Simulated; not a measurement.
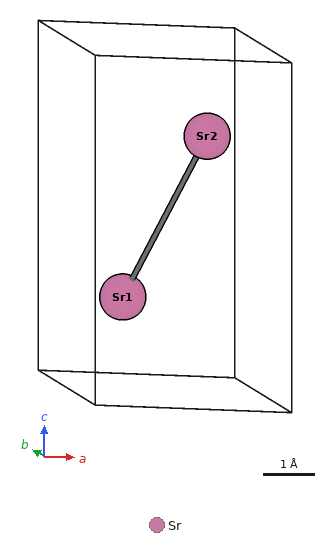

The structure as given in the input (ball-and-stick view of the cell of the calculation, seen slightly off an axis; atoms are numbered from 1 in the order of the input). Near neighbours in the crystal (not all of them lie inside the picture): Sr has 12 Sr at 3.99 to 4.31 Å.

**Single-point calculation of Sr**

- system: Sr (Cmcm, 2 atoms in the cell)
- method: DFT PBEsol, scalar-relativistic, plane waves, PAW, no spin polarisation

The structure derives from an entry of the Crystallography Open Database. Figures and captions count atoms from 1; the log counts them from 0 in places.

Input:
```yaml
crystal:
  lattice:
    - [3.9917308391, 0.0, 0.0]
    - [-1.9958654196, 3.7235713409, 0.0]
    - [0.0, 0.0, 7.0387962796]
  atoms:
    - { symbol: Sr, position: [0.3333333333, 0.6666666667, 0.25] }
    - { symbol: Sr, position: [0.6666666667, 0.3333333333, 0.75] }
basis:
  ecutwfc: 420
kpoints:
  mp_grid: { grid: [12, 12, 8] }
hamiltonian:
  xc: pbesol
  pseudopotentials: { kind: paw }
scf:
  occupations: { method: gaussian, width: 0.15 }
output:
  forces: true
  stress: true
  eigenvalues: true
  write_density: true
  write_potential: true
  elf: true
  volumetric_format: npy
```

Hardware: 1 thread of Arm Neoverse N1, 98 GiB of memory available, shared host.

Launch command:
```bash
dft run input.yaml --threads 1 --pin off --max-ram 2048MiB --backend cpu --events-out ev --progress --plain --runs-dir out
```

What the program printed:
```
Engine: dft, aarch64-unknown-linux-gnu
Pseudopotentials: kind: paw
Pseudopotential: Sr, paw, valence charge 10, recommended cutoff 420 eV (normal), Sr.paw
Functional definition: PBEsol
  exchange = pbesol_x
  correlation = pbesol_c
Crystal: 2 atoms, lattice volume = 104.621 Å³
Basis set: ecut = 420 eV, 2061 PW (Γ), exchange–correlation on 54×60×96 points (8 copies of the dense FFT grid, shifted against one another)
Bands: 14, of which v1, the nominal top of the filled ones, is band 10 counted from 1 (9 counted from 0)
Symmetry: 8 space group operations
Space group: Cmcm (ITA 63), of the structure as read, at distance tolerance 4.7e-5 Å
k-points: 215 of 1152
Non-local potential: Sr, projectors of the file, l = 0: 3, l = 1: 2, l = 2: 2
PAW form: soft (Blöchl's): semilocal exchange-correlation on the pseudo side does not see the compensation charge
PAW frozen core: Sr, regenerated for the run's functional, and the local potential with it (the file was generated under x = pbe(κ = 0.804, μ = 0.2195149727645171), c = pbe(β = 0.06672455060314922))
PAW one-centre angular grid: Sr, 110 points (default); XC on 64 Gauss nodes
Initial density: superposition of atomic densities (neutral atoms: chi_scale 0, normalization atom), corrected by the library's trained network
Initial wavefunctions: pseudopotential atomic-orbital guess
Functional: x = pbesol(κ = 0.804, μ = 0.12345679012345678), c = pbesol(β = 0.046)
SCF iter   1: F=—  HF=-6984.406179 eV  |F-HF|=—  |Δ(HF+E_count)|=         —  Δρ=2.04e-3  dr2=7.81e-3  ethr=1.77e-3  ⟨swp⟩=8.5  Hψ=21798  notcnv=0
preconditioner: auto → Kerker (q_TF=auto, 2.071 Å⁻¹)  [metal: Δε(μ)=0.001 eV  Ē_g=2.332 eV  σ=0.150 eV  W_gap=0.01  n_scr=22 (ndim 8)  ℏωp=7.3 eV  f_vac=0.000  D(μ)=2.50/eV (n_scr^D=22)]
SCF iter   2: F=—  HF=-6984.406332 eV  |F-HF|=—  |Δ(HF+E_count)|=   1.53e-4  Δρ=1.27e-3  dr2=3.89e-3  ethr=3.91e-5  ⟨swp⟩=2.3  Hψ=6193  notcnv=0
SCF iter   3: F=—  HF=-6984.405540 eV  |F-HF|=—  |Δ(HF+E_count)|=   7.91e-4  Δρ=2.38e-4  dr2=1.17e-4  ethr=1.94e-5  ⟨swp⟩=1.3  Hψ=3096  notcnv=0
SCF iter   4: F=—  HF=-6984.405520 eV  |F-HF|=—  |Δ(HF+E_count)|=   2.00e-5  Δρ=5.77e-5  dr2=2.41e-6  ethr=5.87e-7  ⟨swp⟩=2.3  Hψ=3901  notcnv=0
SCF iter   5: F=—  HF=-6984.405512 eV  |F-HF|=—  |Δ(HF+E_count)|=   8.54e-6  Δρ=1.16e-5  dr2=1.87e-7  ethr=1.20e-8  ⟨swp⟩=2.7  Hψ=5428  notcnv=0
SCF iter   6: F=-6984.405512 eV  HF=-6984.405512 eV  |F-HF|=1.53e-9  |Δ(HF+E_count)|=   3.46e-8  Δρ=3.46e-6  dr2=9.47e-9  ethr=5.00e-10  ⟨swp⟩=11.9  Hψ=25926  notcnv=0
SCF 1 converged in 6 iterations: F = -6984.405512 eV  dr2 = 9.47e-9
  greatest PAW one-centre occupation: 0.988 electrons in one spin orbital (limit 2), on the Sr atom at site 1 (counted from 0), in its partial waves of l = 0
```

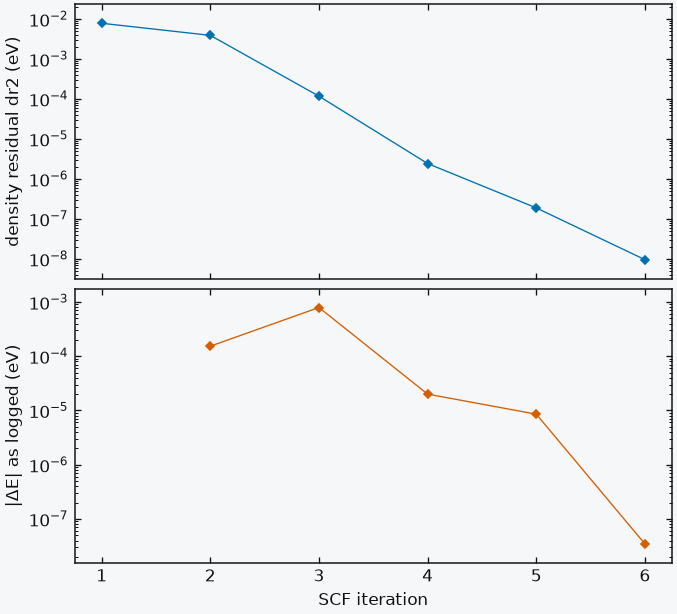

Convergence of the self-consistent field: density residual dr2 and size of the energy change against the SCF iteration. The residual falls at every step.

```
SCF converged after 6 iterations
Free energy (F): -6984.405512 eV
Harris-Foulkes:  -6984.405512 eV  (|F-HF|=1.53e-9)
Internal energy: -6984.376960 eV  (E = F + TS)
E sigma→0 (E₀):  -6984.391236 eV
Entropy (-TS):   -0.028552 eV (-14.276 meV/atom)
Fermi energy:    5.324586 eV
--- Per-component energies (eV) ---
  E_band       = -265.002280
  E_kinetic    = 483.532900
  E_local      = -1518.238319  (includes V_loc(G=0)·N_el)
  E_nonlocal   = 408.678563
  E_hartree    = 380.988751
  E_xc         = -339.173652
  E_vxc        = -317.507589  (∫ρ·V_xc dr)
  E_paw        = -5289.163684  (= ΣΔE_a)
  E_vpaw       = -83.446693  (= ΣTr[D̂ρ^β])
  E_aug_tail   = -0.000003  (compensation charges beyond the density's cutoff)
  E_ewald      = -1111.270211
  E_core_change = 0.268695  (= ΣΔE_core)
  E_smearing   = -0.028552  (= −TS)
  E_closure    = 0.000000  (closes the sum)
  Σ components = -6984.405512   (vs F -6984.405512, Δ=0.00e0)
--- Forces (eV/Å), atoms counted from 1 ---
  atom   1  Sr    -0.00000000     0.06048589     0.00000000
  atom   2  Sr     0.00000000    -0.06048589     0.00000000
  max |Σ_I F_I| component: 0.00e0 eV/Å
--- Stress (GPa, compression-positive) ---
        1.206076       0.000000       0.000000
        0.000000      -0.522843       0.000000
        0.000000       0.000000      -0.580124
  P = ⅓ Tr σ = 0.0344 GPa (0.344 kbar)
--- Band table (eV; the first three rows and the last of 215) ---
  k-point 0: bands = ["-31.0942", "-31.0793", "-13.2010", "-13.0150", "-12.9994", "-12.9894", "-12.9864", "-12.9737", "1.5986", "4.0475", "5.3170", "7.3517", "7.4673", "7.7562"]
  k-point 1: bands = ["-31.0936", "-31.0799", "-13.1931", "-13.0142", "-12.9984", "-12.9945", "-12.9904", "-12.9747", "1.6611", "3.8589", "5.4623", "7.3424", "7.3856", "7.7140"]
  k-point 2: bands = ["-31.0920", "-31.0815", "-13.1705", "-13.0206", "-13.0093", "-12.9956", "-12.9931", "-12.9775", "1.8451", "3.4467", "5.7672", "7.1604", "7.3311", "7.6124"]
  k-point 214: bands = ["-31.0696", "-31.0696", "-13.2221", "-13.2221", "-13.0825", "-13.0825", "-13.0311", "-13.0311", "4.6915", "4.6915", "5.8353", "5.8353", "6.4925", "6.4925"]
```

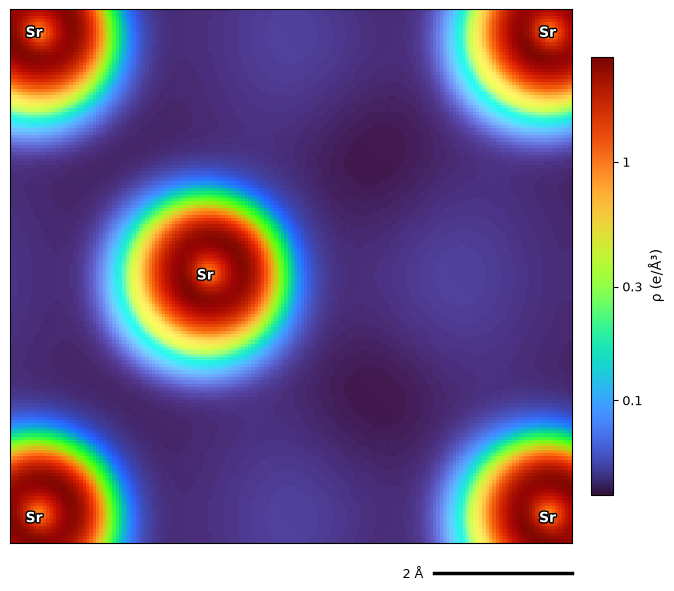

Valence pseudo-density on the (100) plane of the conventional cell. The section cuts through Sr sites. Sr–Sr (4.31 Å): the density is about 0.04 e/Å³ at the midpoint. Away from the nuclei the density in this plane falls to 0.04 e/Å³ at its lowest. In a PAW calculation such maps are meaningful between the atoms, not at the nuclei.

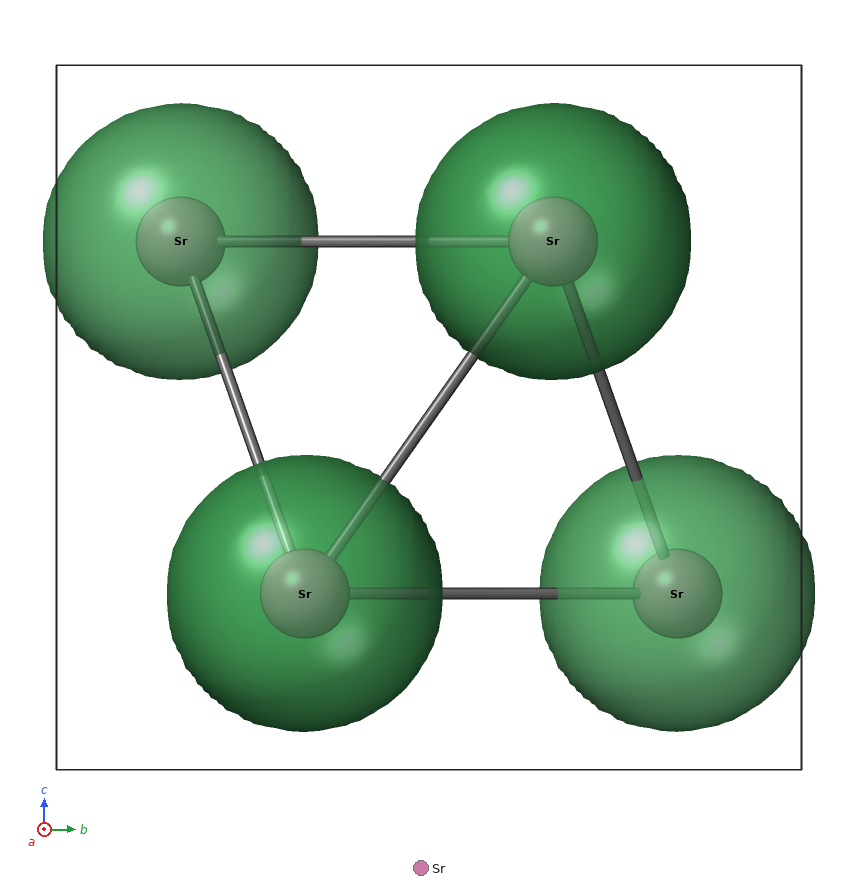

Isosurface of the valence pseudo-density at 0.1 e/Å³ (green), seen along the a axis. Sticks mark near contacts. The outline is the cell set on symmetry axes. At this value the density breaks into separate islands; it holds about 80 % of the electrons treated as valence (semicore included). It is pinched off along the Sr–Sr (3.99 Å), Sr–Sr (4.22 Å) and Sr–Sr (4.31 Å) contacts. On the grid the lowest density along these lines, outside the cores, is 0.05 e/Å³ (Sr–Sr, 3.99 Å), 0.04 e/Å³ (Sr–Sr, 4.22 Å) and 0.04 e/Å³ (Sr–Sr, 4.31 Å).

Results in brief:

| quantity | value |
| --- | --- |
| outcome | converged |
| space group (tolerance 0.01 Å) | Cmcm (63) |
| electrons treated | 20 |
| free energy | −6984.4055 eV |
| Fermi energy | 5.325 eV |
| gap on the k-point mesh | none (metallic) |
| pressure | 0.03 GPa |
| largest force (length of the vector) | 0.060 eV/Å |
| wall time | 36 s |
| peak memory | 0.5 GiB |
